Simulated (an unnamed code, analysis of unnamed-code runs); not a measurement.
## C_N (−1) in a 96-atom cell of AlN (P6_3mc)

Wanted: the geometry of C_N at charge −1 in AlN (P6_3mc), and the states that it brings. We take a cell of 96 host atoms with 1 N taken out and 1 C put in.

Method: plane-wave PAW DFT, LDA; relaxation and single points of a defect supercell at fixed charge in a uniform background, in the unnamed code.

### Step 1. The structure

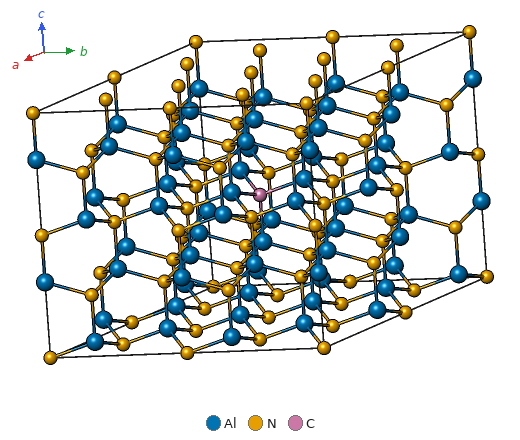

The cell as given, slightly off an axis (aluminium blue, nitrogen orange, carbon pink). Some periodic images of atoms are drawn too.

The cell holds 96 atoms: 48 Al, 47 N and 1 C. Cell: a = 10.700 Å, b = 10.700 Å, c = 9.887 Å, α = 90.0°, β = 90.0°, γ = 120.0°. It derives from AlN (space group P6_3mc). Nearest the centre at fractional (0.500, 0.667, 0.439): C82 at 0.00 Å, Al77 at 1.88 Å, Al30 at 1.88 Å, Al76 at 1.88 Å, Al73 at 1.89 Å, N80 at 3.05 Å, N33 at 3.05 Å, N92 at 3.05 Å. The cell carries charge −1.

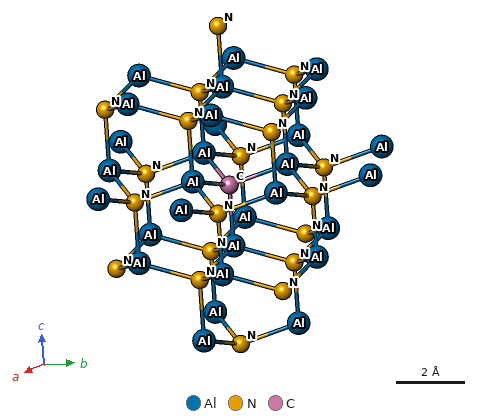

The atoms within 5 Å of the centre.

Known beforehand: the electronic dielectric constant, (4.50, 4.50, 4.73), and the static one, (8.21, 8.21, 9.77), from a response run on this crystal (DFPT, PBEsol) at that run's own cell.

The cell's shortest repeat is 9.9 Å.

### Step 2. Geometry, LDA

Each atom starts 0.05 Å or so off its site in a random direction: a symmetric start keeps its symmetry, and would miss off-centre moves and Jahn–Teller distortions. Forces are taken at the zone centre alone. The cell holds 1 electron more than the neutral one, with a uniform background that keeps it neutral on the whole.

Input file qm1.relax_smeared/input.yaml:

```yaml
crystal:
  lattice:
    - [4.63315671, 2.67495427, 0.0]
    - [-4.63315671, 2.67495427, 0.0]
    - [0.0, 0.0, 4.94327145]
  atoms:
    - { symbol: Al, position: [0.0, 0.33333333, 0.49700755] }
    - { symbol: Al, position: [0.33333333, 0.0, 0.49700755] }
    - { symbol: Al, position: [0.66666667, 0.66666667, 0.49700755] }
    - { symbol: Al, position: [0.0, 0.66666667, 0.99700755] }
    - { symbol: Al, position: [0.33333333, 0.33333333, 0.99700755] }
    - { symbol: Al, position: [0.66666667, 0.0, 0.99700755] }
    - { symbol: "N", position: [0.0, 0.66666667, 0.37899245] }
    - { symbol: "N", position: [0.33333333, 0.33333333, 0.37899245] }
    - { symbol: "N", position: [0.66666667, 0.0, 0.37899245] }
    - { symbol: "N", position: [0.0, 0.33333333, 0.87899245] }
    - { symbol: "N", position: [0.33333333, 0.0, 0.87899245] }
    - { symbol: "N", position: [0.66666667, 0.66666667, 0.87899245] }
  supercell: [2, 2, 2]
  defects: [{ substitution: { at: 81, symbol: C } }]
total_charge: -1
basis:
  ecutwfc: 420
  xc_grid: 2
hamiltonian:
  xc: lda
kpoints:
  mp_grid: { grid: [1, 1, 1] }
scf:
  occupations: { method: fermi_dirac, width: 0.01 }
  max_iter: 60
output:
  forces: true
  charged_corrections: { epsilon: [4.5, 4.5, 4.73], static_epsilon: [8.21, 8.21, 9.77] }
relax:
  f_tol: 0.01
  max_steps: 80
  random_displacement: { amplitude: 0.05, seed: 8 }
checkpoint:
  write: "../qm1.relax_smeared.run"
  compress: false
  write_wavefunctions: true
  write_every: 100000
```

Run with:

```console
$ dft run input.yaml --threads 4 --pin off --max-ram 7536MiB --backend cpu --events-out ev --progress --plain --runs-dir out
```

Numbers of over 12 decimals in the logs are rounded to 6 here.

Output:

```text
[... repeated set-up lines and file paths are left out, and long positions are rounded to six places ...]
Engine: dft, x86_64-unknown-linux-gnu
Pseudopotentials: kind: paw
Pseudopotential: Al, paw, valence charge 3, recommended cutoff 420 eV (normal), Al.paw
Pseudopotential: N, paw, valence charge 5, recommended cutoff 420 eV (normal), N.paw
Pseudopotential: C, paw, valence charge 4, recommended cutoff 420 eV (normal), C.paw
Functional definition: SPW92
  exchange = slater_x
  correlation = pw_c
Crystal: 96 atoms, lattice volume = 980.230 Å³
Basis set: ecut = 420 eV, 19239 PW (Γ), exchange–correlation on 144×144×144 points (8 copies of the dense FFT grid, shifted against one another)
Bands: 288, of which v1, the nominal top of the filled ones, is band 192 counted from 1 (191 counted from 0)
Symmetry: 1 space group operations
k-points: 1
Non-local potential: Al, projectors of the file, l = 0: 2, l = 1: 2, l = 2: 1
Non-local potential: N, projectors of the file, l = 0: 2, l = 1: 2, l = 2: 1
Non-local potential: C, projectors of the file, l = 0: 2, l = 1: 2, l = 2: 1
PAW form: soft (Blöchl's): semilocal exchange-correlation on the pseudo side does not see the compensation charge
PAW frozen core: Al, regenerated for the run's functional, and the local potential with it (the file was generated under x = pbe(κ = 0.804, μ = 0.219515), c = pbe(β = 0.066725))
PAW frozen core: N, regenerated for the run's functional, and the local potential with it (the file was generated under x = pbe(κ = 0.804, μ = 0.219515), c = pbe(β = 0.066725))
PAW frozen core: C, regenerated for the run's functional, and the local potential with it (the file was generated under x = pbe(κ = 0.804, μ = 0.219515), c = pbe(β = 0.066725))
PAW one-centre angular grid: Al, 110 points (default); XC on 64 Gauss nodes
PAW one-centre angular grid: N, 110 points (default); XC on 64 Gauss nodes
PAW one-centre angular grid: C, 110 points (default); XC on 64 Gauss nodes
Initial density: superposition of atomic densities (neutral atoms scaled as one to the charged cell's electrons: chi_scale 0, normalization atom), corrected by the library's trained network
Initial wavefunctions: pseudopotential atomic-orbital guess
Functional: x = slater, c = lda
SCF iter   1: F=—  HF=-42566.328977 eV  |F-HF|=—  |Δ(HF+E_count)|=         —  Δρ=1.20e-2  dr2=1.74e0  ethr=1.77e-3  ⟨swp⟩=6.0  Hψ=1323  notcnv=0  defer=40
preconditioner: auto → Resta (q_TF=auto, 2.334 Å⁻¹)  ε∞=4.2  [insulator: Δε(μ)=3.372 eV  Ē_g=12.995 eV  σ=0.010 eV  W_gap=1.00  n_scr=198 (ndim 8)  ℏωp=23.2 eV  f_vac=0.000  D(μ)=0.00/eV (n_scr^D=0)  ε∞_Penn≈4.2]
SCF iter   2: F=—  HF=-42565.815838 eV  |F-HF|=—  |Δ(HF+E_count)|=   5.13e-1  Δρ=3.48e-3  dr2=8.88e-2  ethr=4.53e-4  ⟨swp⟩=3.0  Hψ=463  notcnv=0  defer=87
SCF iter   3: F=—  HF=-42565.789626 eV  |F-HF|=—  |Δ(HF+E_count)|=   2.62e-2  Δρ=1.63e-3  dr2=2.19e-2  ethr=2.31e-5  ⟨swp⟩=2.0  Hψ=355  notcnv=0  defer=87
SCF iter   4: F=—  HF=-42565.781229 eV  |F-HF|=—  |Δ(HF+E_count)|=   8.40e-3  Δρ=2.22e-4  dr2=4.34e-4  ethr=5.71e-6  ⟨swp⟩=3.0  Hψ=401  notcnv=0  defer=87
SCF iter   5: F=—  HF=-42565.782123 eV  |F-HF|=—  |Δ(HF+E_count)|=   8.94e-4  Δρ=1.13e-4  dr2=1.37e-4  ethr=1.13e-7  ⟨swp⟩=2.0  Hψ=433  notcnv=0  defer=87
SCF iter   6: F=—  HF=-42565.782091 eV  |F-HF|=—  |Δ(HF+E_count)|=   3.23e-5  Δρ=2.47e-5  dr2=5.36e-6  ethr=3.57e-8  ⟨swp⟩=2.0  Hψ=384  notcnv=0  defer=87
SCF iter   7: F=-42565.782090 eV  HF=-42565.782090 eV  |F-HF|=3.75e-7  |Δ(HF+E_count)|=   9.83e-7  Δρ=8.33e-6  dr2=6.51e-7  ethr=6.51e-10  ⟨swp⟩=4.0  Hψ=759  notcnv=0
SCF 1 converged in 7 iterations: F = -42565.782090 eV  dr2 = 6.51e-7
  greatest PAW one-centre occupation: 0.785 electrons in one spin orbital (limit 2), on the N atom at site 31 (counted from 0), in its partial waves of l = 0
relax step   1: F+E_penalty+E_count = -42565.78208954 eV  Δ(F+E_penalty+E_count) = +0.000e0 eV  max|allowed force component| = 1.809e0 eV/Å  Δτ_max = 0.0000 Å  (7 SCF iters, dr2 threshold 2.50e-6 eV, accepted)
[... the SCF cycles and remarks between the steps are left out from here to the last step ...]
relax step   2: F+E_penalty+E_count = -42567.85262304 eV  Δ(F+E_penalty+E_count) = -2.071e0 eV  max|allowed force component| = 1.135e0 eV/Å  Δτ_max = 0.0880 Å  (6 SCF iters, dr2 threshold 1.00e-4 eV, accepted)
relax step   3: F+E_penalty+E_count = -42568.77674824 eV  Δ(F+E_penalty+E_count) = -9.241e-1 eV  max|allowed force component| = 5.918e-2 eV/Å  Δτ_max = 0.0460 Å  (6 SCF iters, dr2 threshold 8.05e-5 eV, accepted)
relax step   4: F+E_penalty+E_count = -42568.77772223 eV  Δ(F+E_penalty+E_count) = -9.740e-4 eV  max|allowed force component| = 7.065e-3 eV/Å  Δτ_max = 0.0044 Å  (5 SCF iters, dr2 threshold 2.19e-7 eV, accepted)
iter 1 solved again at ethr=4.14e-11 eV; its pass at ethr=3.10e-3 eV (dr2=1.59e-7 eV) is discarded
SCF iter   1: F=—  HF=-42568.777722 eV  |F-HF|=—  |Δ(HF+E_count)|=         —  Δρ=3.84e-6  dr2=1.59e-7  ethr=4.14e-11  ⟨swp⟩=1.0  Hψ=802  notcnv=0  defer=87
SCF iter   2: F=-42568.777722 eV  HF=-42568.777722 eV  |F-HF|=7.55e-9  |Δ(HF+E_count)|=   3.21e-8  Δρ=1.38e-6  dr2=2.15e-8  ethr=2.60e-11  ⟨swp⟩=2.0  Hψ=830  notcnv=0
SCF 5 converged in 2 iterations: F = -42568.777722 eV  dr2 = 2.15e-8
relax step   5: F+E_penalty+E_count = -42568.77772230 eV  Δ(F+E_penalty+E_count) = -7.495e-8 eV  max|allowed force component| = 7.196e-3 eV/Å  Δτ_max = 0.0000 Å  (2 SCF iters, accepted)
NSCF: frozen V_eff on 1 k-points
the band table was solved once a step of the walk had ended and its energy, with any forces and stress, was formed, with the checks that follow a solve (1446 applications of the Hamiltonian). They found nothing against the state; [...]
SCF converged after 2 iterations
Free energy (F): -42568.777722 eV
Harris-Foulkes:  -42568.777722 eV  (|F-HF|=7.55e-9)
Internal energy: -42568.777722 eV  (E = F + TS)
E sigma→0 (E₀):  -42568.777722 eV
Fermi energy:    9.705079 eV
--- Per-component energies (eV) ---
  E_band       = 723.412160
  E_kinetic    = 7648.952715
  E_local      = -10586.496164  (includes V_loc(G=0)·N_el)
  E_nonlocal   = 2751.926367
  E_hartree    = 3632.144030
  E_xc         = -4839.590488
  E_vxc        = -5176.335430  (∫ρ·V_xc dr)
  E_paw        = -26957.273049  (= ΣΔE_a)
  E_vpaw       = -1178.927622  (= ΣTr[D̂ρ^β])
  E_aug_tail   = 0.004297  (compensation charges beyond the density's cutoff)
  E_ewald      = -14224.944725
  E_core_change = 6.499296  (= ΣΔE_core)
  E_smearing   = -0.000000  (= −TS)
  E_closure    = 0.000000  (closes the sum)
  E_deformation_potential = -17.580384  (in the stress; not in F)
  Σ components = -42568.777722   (vs F -42568.777722, Δ=0.00e0)
--- Forces (eV/Å), atoms counted from 1 ---
  atom   1  Al     0.00045999     0.00024907    -0.00128065
  atom   2  Al     0.00058016     0.00004558    -0.00098379
  [... 27 atoms left out ...]
  atom  30  Al     0.00044325    -0.00719602     0.00440569
  [... 2 atoms left out ...]
  atom  33  N     -0.00007583    -0.00056232    -0.00096854
  [... 11 atoms left out ...]
  atom  45  N      0.00031946    -0.00100014     0.00118344
  [... 27 atoms left out ...]
  atom  73  Al     0.00009283     0.00074172    -0.00624942
  [... 2 atoms left out ...]
  atom  76  Al    -0.00555408     0.00244839     0.00407040
  atom  77  Al     0.00551983     0.00438749     0.00455238
  [... 1 atom left out ...]
  atom  79  N     -0.00191398     0.00139306    -0.00083324
  atom  80  N      0.00086538     0.00053717    -0.00059340
  [... 1 atom left out ...]
  atom  82  C     -0.00045487     0.00062397     0.00038950
  [... 9 atoms left out ...]
  atom  92  N      0.00107607    -0.00028106     0.00104961
  [... 4 atoms left out ...]
  max |Σ_I F_I| component: 1.89e-5 eV/Å
--- Charged-cell corrections in eV (Makov–Payne, q = -1.000 e, ε = [8.210, 8.210, 9.770]) ---
  F (periodic)     = -42568.777722  (uncorrected; the corrections below are reported, never added to it)
  E_corr1          = +0.237661  (monopole, q²α_M/2ε̄L, of the cell on which ε is isotropic)
  F Makov-Payne    = -42568.540061  (F + E_corr1; no measured alignment; for a localised charge, not one spread in a band: unchecked)
  no potential alignment in this run, which stands beside a crystal: run the host's input off dft write-host-input, and read the two finished runs by dft place-levels (neither reads a slab, a wire or a sheet, whose cell leaves a vacuum)
--- Band table (eV) ---
  k-point 0: bands = ["-8.0838", "-7.1660", "-7.1507", "-7.1285", [... 280 left out ...] "17.4373", "17.4689", "17.8015", "17.9229"]
--- Relaxed structure (5 steps of the walk, 5 accepted, 0 SCFs on fresh bases) ---
  F+E_penalty+E_count = -42568.77772230 eV   max|allowed force component| = 7.196e-3 eV/Å
  atoms:
    - { symbol: Al, position: [-0.000677, 0.166532, 0.249235] }
    - { symbol: Al, position: [0.166483, 0.000357, 0.249086] }
    [... 27 atoms left out ...]
    - { symbol: Al, position: [0.332504, 0.499705, 0.499093] }
    [... 2 atoms left out ...]
    - { symbol: N, position: [0.332012, 0.499217, 0.185457] }
    [... 11 atoms left out ...]
    - { symbol: N, position: [0.329663, 0.496876, 0.692317] }
    [... 27 atoms left out ...]
    - { symbol: Al, position: [0.499811, 0.667015, 0.250273] }
    [... 2 atoms left out ...]
    - { symbol: Al, position: [0.499823, 0.834346, 0.499090] }
    - { symbol: Al, position: [0.667137, 0.667021, 0.499089] }
    [... 1 atom left out ...]
    - { symbol: N, position: [0.499817, 0.834814, 0.185464] }
    - { symbol: N, position: [0.667620, 0.667029, 0.185462] }
    [... 1 atom left out ...]
    - { symbol: C, position: [0.499818, 0.667020, 0.442452] }
    [... 9 atoms left out ...]
    - { symbol: N, position: [0.669966, 0.667034, 0.692314] }
    [... 4 atoms left out ...]
```

Elapsed: 9.8 s, on 4 threads of AMD EPYC 9R45, shared host; peak memory 1.1 GiB.

Relaxation path:

```tsv
step	energy less that of the first step (eV)	largest force component (eV/Å)
1	0.0000	1.8087
2	-2.0705	1.1349
3	-2.9947	0.0592
4	-2.9956	0.0071
5	-2.9956	0.0072
```

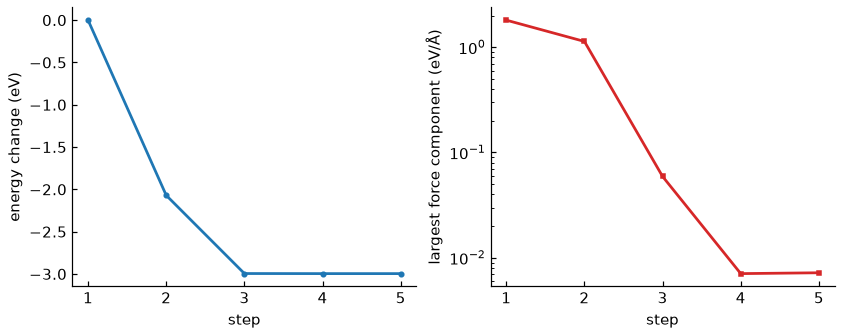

Energy and largest force along the relaxation.

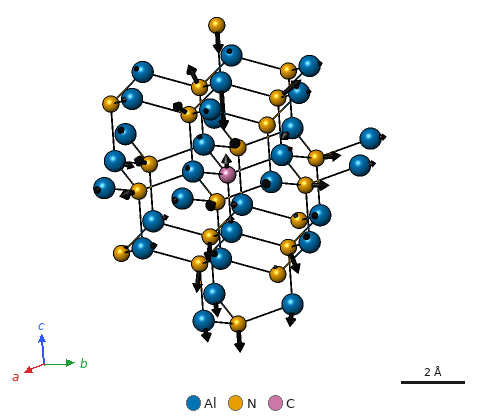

Displacements in the relaxation from the typed sites near the centre, exaggerated, the mean shift taken out; the longest in the cell stands for 0.08 Å.

The atoms that moved most (Å, from the sites as typed, ahead of the random displacement, the mean shift of all atoms taken out):

```tsv
atom	dx	dy	dz	length
Al85	0.000	0.000	-0.078	0.078
N45	0.000	-0.037	0.027	0.046
N91	-0.032	0.019	0.027	0.046
N92	0.032	0.019	0.027	0.046
N94	0.000	0.000	-0.044	0.044
N33	0.000	-0.012	-0.041	0.043
N80	0.010	0.006	-0.041	0.043
N79	-0.010	0.006	-0.041	0.043
```

The largest force component ends at 0.0072 eV/Å, within the tolerance of 0.01 eV/Å. The energy fell by 3.00 eV, counted from the randomly displaced start.

Neighbours of C82 at the end:

```tsv
atom	distance (Å)
Al30	1.876
Al77	1.876
Al76	1.876
Al73	1.900
Al85	2.949
N92	3.069
N45	3.069
N91	3.069
N79	3.111
N80	3.111
N33	3.111
N35	3.123
N83	3.123
N59	3.123
N12	3.123
N36	3.123
```

[end of part 1 of 2]

[Logs are printed without paths, hosts, clocks, repeated set-up lines and the standing remarks that a program may print on its own settings, such as how far it seeks lower states.]

[Hosts, paths, dates, database ids (printed as entryN), source tags and the programs' standing remarks are cut or masked in the printed files.]

[A defect's name tells the site on which it was built; relaxed atoms can leave that site.]

[For some hosts the program warned that the k-mesh of the response run may be too coarse for force constants and the static dielectric constant; such warnings are not shown here.]
